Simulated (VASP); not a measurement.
# Neighbours in CaWO₄, shell by shell

Scheelite (CaWO₄) (space group I4₁/a, No. 88), with a = 5.163 Å and c = 11.018 Å. The picture shows the structure after relaxing cell and atoms with LDA in VASP.

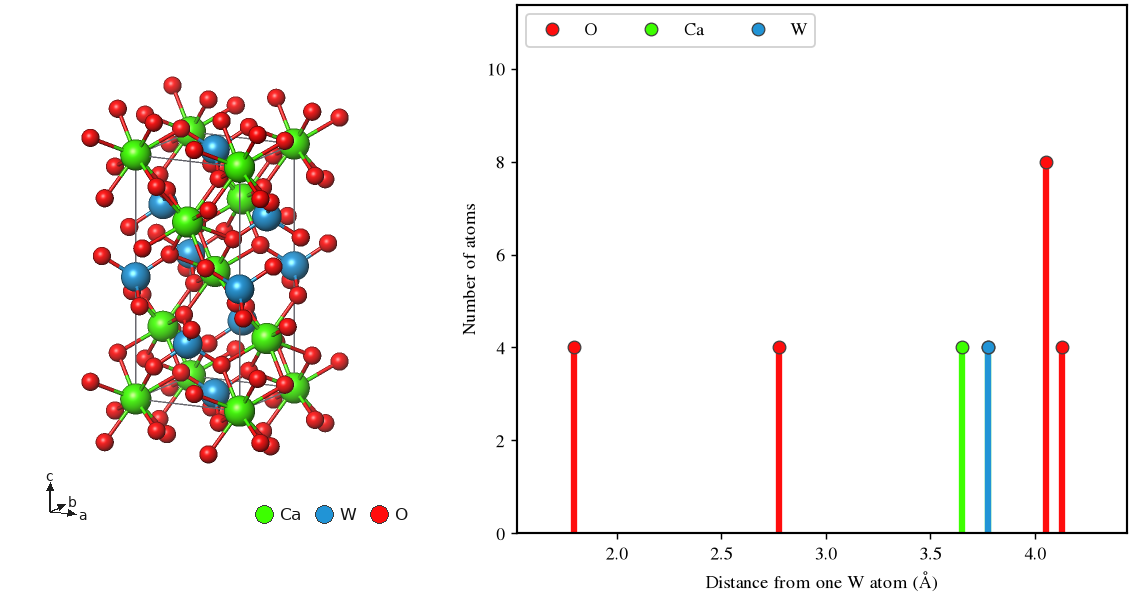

Counting outward from one W, the atoms come in shells: 4 O at 1.79 Å, 4 O at 2.78 Å, 4 Ca at 3.65 Å and 4 Ca at 3.78 Å. A pair distribution function has its peaks at these distances, each broadened by the atoms' motion. The nearest other W atoms lie 3.78 Å away, 2.10 times as far as the first shell.

| distance (Å) | element | atoms |
| --- | --- | --- |
| 1.794 | O | 4 |
| 2.777 | O | 4 |
| 3.651 | Ca | 4 |
| 3.775 | Ca | 4 |
| 3.775 | W | 4 |
| 4.054 | O | 8 |
| 4.128 | O | 4 |

Measured cost: 13 s on 16 MPI ranks of Intel Xeon 6975P-C (Granite Rapids), shared host (VASP, cell relaxation, LDA, CaWO4, 12 atoms, k-mesh 4×4×4, cutoff 520 eV).
